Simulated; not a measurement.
C: geometry relaxation (part 1 of 3)

- system: C (slab, 16 atoms in the cell)
- method: DFT PBEsol, scalar-relativistic, plane waves, PAW, no spin polarisation

The structure derives from an entry of the Crystallography Open Database. The input holds or restrains some coordinates. Forces given for the steps count only the free coordinates. It belongs to a series of runs on one base structure; here: lower part held, upper part relaxed from the bulk's places.

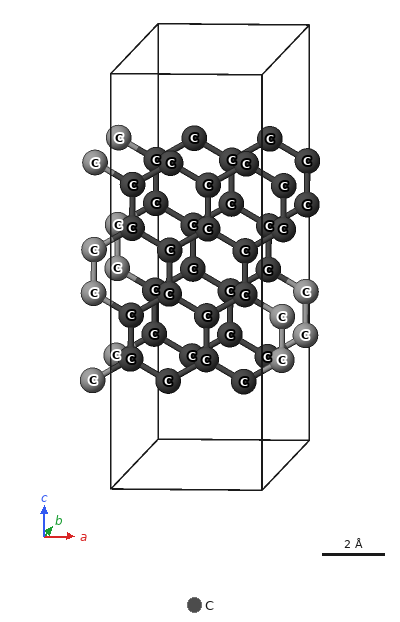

*The structure as given in the input (ball-and-stick view of the 1 × 2 repeat of the cell, with the vacuum cut short, seen slightly off an axis; neighbours outside the cell are drawn fainter). An atom can appear more than once, as a periodic image.*

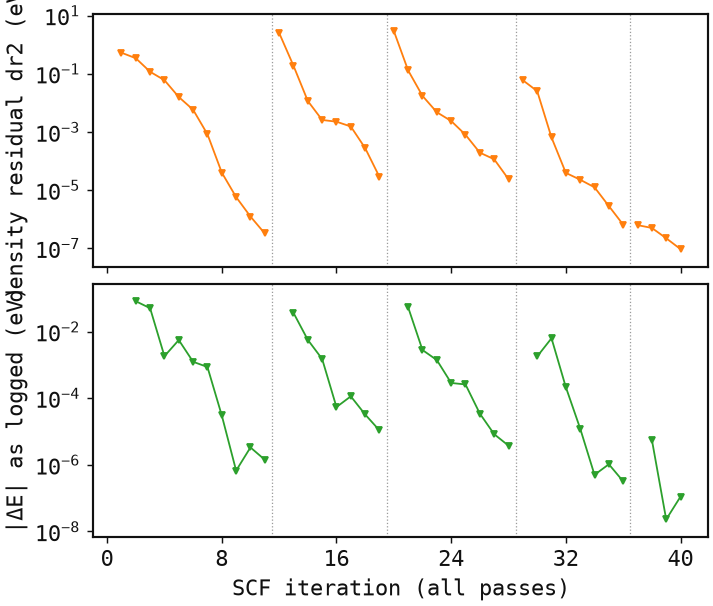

*Convergence of the self-consistent field: density residual dr2 and size of the energy change against the SCF iteration. The dotted lines part the SCF passes of the relaxation: geometry steps, rejected trials and re-solves on a re-selected basis.*

The 5 passes take 4 to 11 iterations each, 40 in all.

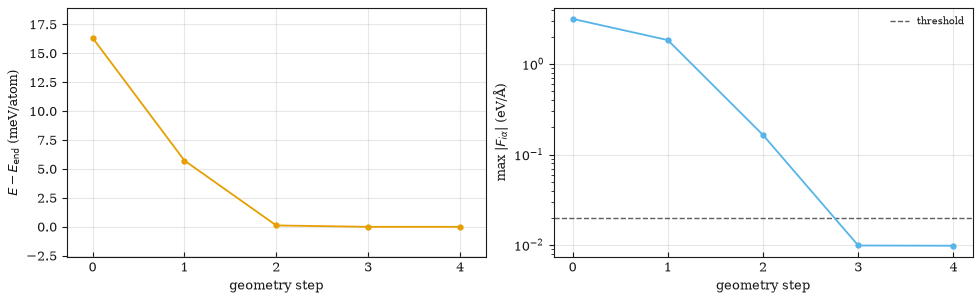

*Progress of the restrained relaxation, step by step (the first geometry is step 0 here and step 1 in the log).*

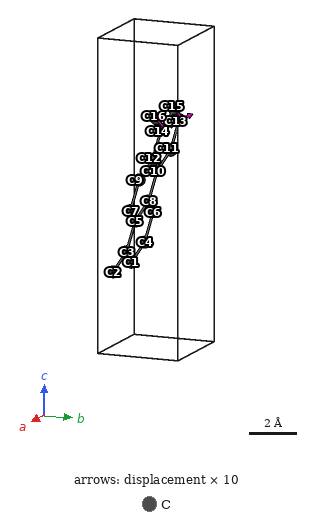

*The starting structure with the displacements as pink arrows, magnified 10 times (ball-and-stick view of the cell of the calculation, with the vacuum cut short, seen slightly off an axis).*

After 4 geometry steps the energy has fallen by 16.3 meV per atom. The largest force component goes from 3.2 to 0.0098 eV/Å. The largest moves, 0.087 Å, are those of C15 and C16. The lattice vectors keep their values. Among the contacts that change: C11–C13 1.419 → 1.471 Å, C13–C15 1.419 → 1.377 Å, C7–C9 1.419 → 1.434 Å, C10–C11 1.420 → 1.413 Å. Among the angles that change: C15–C13–C16 120.0° → 126.5°, C11–C13–C15 120.0° → 116.7°. (Atoms are counted from 1 in the order of the input.)

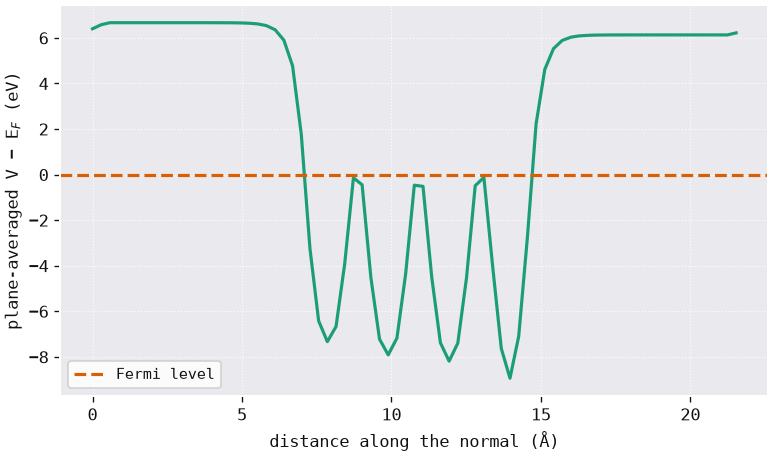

*Plane average of the electrostatic potential energy of an electron across the cell, from the Fermi level.*

The vacuum level lies 6.13 eV above the Fermi level on the upper side and 6.67 eV on the lower.

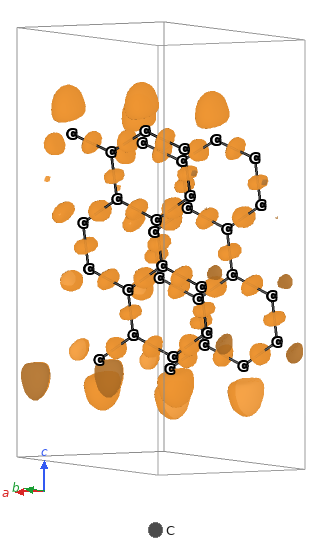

*Isosurface of the electron localisation function at 0.85 (orange), seen at an oblique angle. Only the valence region is drawn (cores and ρ < 0.01 e/Å³ removed). Sticks mark near contacts.*

C–C (1.42 Å): the ELF peaks at about 0.95 between the atoms, as expected for localised, shared-pair bonding. The fields are those of the smooth PAW valence density.

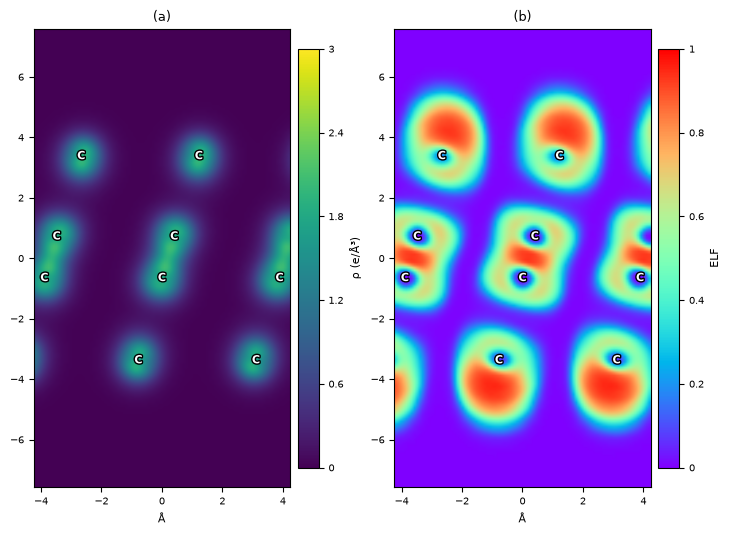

*(a) valence pseudo-density; (b) electron localisation function on the (100) plane of the calculation cell, a cut from vacuum to vacuum.*

C–C (1.43 Å): ρ at the midpoint is about 1.9 e/Å³; the ELF peaks at about 0.95 between the atoms, which marks a covalent bond. The density dies away to nearly zero in the vacuum.

The input and output of the run follow.

### Input
```yaml
crystal:
  lattice:
    - [4.9176558843, 0.0, 0.0]
    - [0.6147192242, 3.8418053367, 0.0]
    - [0.0, 0.0, 21.8201621569]
  atoms:
    - { symbol: C, position: [0.3590254301, 0.1280047058, 0.3437188022] }
    - { symbol: C, position: [0.8590254301, 0.1280047058, 0.3437188022] }
    - { symbol: C, position: [0.6025809851, 0.1792174953, 0.3749800352] }
    - { symbol: C, position: [0.1025809851, 0.1792174953, 0.3749800352] }
    - { symbol: C, position: [0.5898286377, 0.2816158064, 0.4374858564] }
    - { symbol: C, position: [0.0898286377, 0.2816158064, 0.4374858564] }
    - { symbol: C, position: [0.8333841927, 0.3328285959, 0.4687470894] }
    - { symbol: C, position: [0.3333841927, 0.3328285959, 0.4687470894] }
    - { symbol: C, position: [0.8206318453, 0.4352269069, 0.5312529106] }
    - { symbol: C, position: [0.3206318453, 0.4352269069, 0.5312529106] }
    - { symbol: C, position: [0.0641874003, 0.4864396965, 0.5625141436] }
    - { symbol: C, position: [0.5641874003, 0.4864396965, 0.5625141436] }
    - { symbol: C, position: [0.0514350528, 0.5888380075, 0.6250199648] }
    - { symbol: C, position: [0.5514350528, 0.5888380075, 0.6250199648] }
    - { symbol: C, position: [0.2949906078, 0.640050797, 0.6562811978] }
    - { symbol: C, position: [0.7949906078, 0.640050797, 0.6562811978] }
basis:
  ecutwfc: 420
kpoints:
  mp_grid: { grid: [6, 7, 1] }
hamiltonian:
  xc: pbesol
scf:
  occupations: { method: gaussian, width: 0.05 }
output:
  forces: true
  eigenvalues: true
  write_density: true
  write_potential: true
  elf: true
  volumetric_format: npy
relax:
  adjacent_minimum: "off"
  f_tol: 0.02
  max_steps: 90
  constraints: [{ sites: [0, 1, 2, 3, 4, 5] }]
efield:
  axis: 3
  dipole_correction: true
  ramp_width: 0.04
```

Launch command:
```bash
dft run input.yaml --threads 2 --pin off --max-ram 5120MiB --backend cpu --events-out ev --progress --plain --runs-dir out
```

### What the program printed
```
Engine: dft, x86_64-unknown-linux-gnu
Pseudopotentials: kind: paw
Pseudopotential: C, paw, valence charge 4, recommended cutoff 420 eV (normal), C.paw
Functional definition: PBEsol
  exchange = pbesol_x
  correlation = pbesol_c
Crystal: 16 atoms, lattice volume = 412.241 Å³
Basis set: ecut = 420 eV, 8093 PW (Γ), exchange–correlation on 72×54×300 points (8 copies of the dense FFT grid, shifted against one another)
Bands: 48, of which v1, the nominal top of the filled ones, is band 32 counted from 1 (31 counted from 0)
Symmetry: 2 space group operations
k-points: 22 of 42 (time reversal used)
Non-local potential: C, projectors of the file, l = 0: 2, l = 1: 2, l = 2: 1
PAW form: soft (Blöchl's): semilocal exchange-correlation on the pseudo side does not see the compensation charge
PAW frozen core: C, regenerated for the run's functional, and the local potential with it (the file was generated under x = pbe(κ = 0.804, μ = 0.2195149727645171), c = pbe(β = 0.06672455060314922))
PAW one-centre angular grid: C, 110 points (default); XC on 64 Gauss nodes
Initial density: superposition of atomic densities (neutral atoms: chi_scale 0, normalization atom), corrected by the library's trained network
Initial wavefunctions: pseudopotential atomic-orbital guess
Functional: x = pbesol(κ = 0.804, μ = 0.12345679012345678), c = pbesol(β = 0.046)
SCF iter   1: F=—  HF=-3933.172335 eV  |F-HF|=—  |Δ(HF+E_count)|=         —  Δρ=1.49e-2  dr2=5.33e-1  ethr=1.77e-3  p=0.000 e·Å  D=2.41e-11 V/Å  ΔV_dip=-0.00 eV  dr2_dipole=2.16e-7  V_vac-E_F(+/−)=7.51/7.51 eV  ⟨swp⟩=12.8  Hψ=7370  notcnv=0  defer=130
efield: sawtooth ramp at fractional position 0.9800 (placed from the atoms, in the widest stretch of the axis that holds none; the zero of the levels goes with the place), width 0.0400; the density the first Hamiltonian is built on has a dipole p = 0.000 e·Å; the dipole correction subtracts the counter field D = 2.41e-11 V/Å, which shifts the + side's vacuum level by -0.00 eV against the − side's; the planar-averaged density in the ramp window peaks in size at 1.2e-4 e/Å³
preconditioner: auto → LDOS  [metal: Δε(μ)=0.014 eV  Ē_g=13.479 eV  σ=0.050 eV  W_gap=0.16  n_scr=54 (ndim 8)  ℏωp=14.6 eV  f_vac=0.549  D(μ)=17.90/eV (n_scr^D=148)  β→1.0]
SCF iter   2: F=—  HF=-3933.090681 eV  |F-HF|=—  |Δ(HF+E_count)|=   8.17e-2  Δρ=7.91e-3  dr2=3.45e-1  ethr=8.33e-4  p=0.000 e·Å  D=1.90e-4 V/Å  ΔV_dip=-0.00 eV  dr2_dipole=8.26e-4  V_vac-E_F(+/−)=7.03/7.03 eV  ⟨swp⟩=2.0  Hψ=1938  notcnv=0  defer=194
SCF iter   3: F=—  HF=-3933.040316 eV  |F-HF|=—  |Δ(HF+E_count)|=   5.04e-2  Δρ=4.79e-3  dr2=1.18e-1  ethr=5.39e-4  p=-0.000 e·Å  D=-2.37e-5 V/Å  ΔV_dip=0.00 eV  dr2_dipole=2.56e-5  V_vac-E_F(+/−)=6.88/6.88 eV  ⟨swp⟩=2.5  Hψ=1657  notcnv=0  defer=194
SCF iter   4: F=—  HF=-3933.038481 eV  |F-HF|=—  |Δ(HF+E_count)|=   1.83e-3  Δρ=2.55e-3  dr2=6.06e-2  ethr=1.84e-4  p=0.000 e·Å  D=5.23e-5 V/Å  ΔV_dip=-0.00 eV  dr2_dipole=2.98e-4  V_vac-E_F(+/−)=6.64/6.64 eV  ⟨swp⟩=1.9  Hψ=935  notcnv=0  defer=194
SCF iter   5: F=—  HF=-3933.032904 eV  |F-HF|=—  |Δ(HF+E_count)|=   5.58e-3  Δρ=9.40e-4  dr2=1.60e-2  ethr=9.46e-5  p=0.000 e·Å  D=1.12e-4 V/Å  ΔV_dip=-0.00 eV  dr2_dipole=7.09e-4  V_vac-E_F(+/−)=6.48/6.49 eV  ⟨swp⟩=2.0  Hψ=1006  notcnv=0  defer=194
SCF iter   6: F=—  HF=-3933.031659 eV  |F-HF|=—  |Δ(HF+E_count)|=   1.24e-3  Δρ=6.12e-4  dr2=5.84e-3  ethr=2.49e-5  p=0.000 e·Å  D=7.03e-5 V/Å  ΔV_dip=-0.00 eV  dr2_dipole=3.06e-4  V_vac-E_F(+/−)=6.49/6.49 eV  ⟨swp⟩=1.0  Hψ=1049  notcnv=0  defer=193
SCF iter   7: F=—  HF=-3933.030793 eV  |F-HF|=—  |Δ(HF+E_count)|=   8.66e-4  Δρ=2.74e-4  dr2=8.41e-4  ethr=9.13e-6  p=0.000 e·Å  D=5.32e-5 V/Å  ΔV_dip=-0.00 eV  dr2_dipole=8.01e-5  V_vac-E_F(+/−)=6.54/6.54 eV  ⟨swp⟩=2.0  Hψ=1038  notcnv=0  defer=193
SCF iter   8: F=—  HF=-3933.030762 eV  |F-HF|=—  |Δ(HF+E_count)|=   3.04e-5  Δρ=9.69e-5  dr2=4.05e-5  ethr=1.31e-6  p=0.000 e·Å  D=2.14e-5 V/Å  ΔV_dip=-0.00 eV  dr2_dipole=7.95e-7  V_vac-E_F(+/−)=6.57/6.57 eV  ⟨swp⟩=2.0  Hψ=1355  notcnv=0  defer=193
iter 9 did not close the SCF: its close was put off until two iterations running show no level that it waits for move by more than its bar (scf_convergence_deferred on its scf_iter line)
SCF iter   9: F=-3933.030766 eV  HF=-3933.030763 eV  |F-HF|=2.94e-6  |Δ(HF+E_count)|=   6.71e-7  Δρ=4.05e-5  dr2=5.82e-6  ethr=1.56e-8  p=0.000 e·Å  D=5.85e-6 V/Å  ΔV_dip=-0.00 eV  dr2_dipole=4.11e-8  V_vac-E_F(+/−)=6.58/6.58 eV  ⟨swp⟩=30.0  Hψ=12139  notcnv=0
iter 10 did not close the SCF: its close was put off until two iterations running show no level that it waits for move by more than its bar (scf_convergence_deferred on its scf_iter line)
SCF iter  10: F=-3933.030767 eV  HF=-3933.030766 eV  |F-HF|=7.84e-7  |Δ(HF+E_count)|=   3.33e-6  Δρ=1.50e-5  dr2=1.25e-6  ethr=9.09e-9  p=0.000 e·Å  D=5.71e-6 V/Å  ΔV_dip=-0.00 eV  dr2_dipole=2.64e-7  V_vac-E_F(+/−)=6.58/6.58 eV  ⟨swp⟩=16.0  Hψ=8847  notcnv=0
SCF iter  11: F=-3933.030768 eV  HF=-3933.030768 eV  |F-HF|=2.26e-7  |Δ(HF+E_count)|=   1.42e-6  Δρ=8.76e-6  dr2=3.26e-7  ethr=1.96e-9  p=0.000 e·Å  D=5.08e-6 V/Å  ΔV_dip=-0.00 eV  dr2_dipole=2.21e-8  V_vac-E_F(+/−)=6.58/6.58 eV  ⟨swp⟩=15.2  Hψ=8253  notcnv=0
SCF 1 converged in 11 iterations: F = -3933.030768 eV  dr2 = 3.26e-7
  greatest PAW one-centre occupation: 0.696 electrons in one spin orbital (limit 2), on the C atom at site 15 (counted from 0), in its partial waves of l = 0
relax step   1: F+E_penalty+E_count = -3933.03076805 eV  Δ(F+E_penalty+E_count) = +0.000e0 eV  max|allowed force component| = 3.160e0 eV/Å  Δτ_max = 0.0000 Å  (11 SCF iters, dr2 threshold 1.00e-5 eV, accepted)
Initial density: handed on by an earlier stage of this run
Initial wavefunctions: those handed on with the density
```

Run time: the PBEsol relaxation behind this (16 atoms in its input) took 64 s (wall time) on 2 threads of Intel Xeon 6975P-C (Granite Rapids), with a peak memory of 0.83 GiB. The host was shared, and the program was a development build.
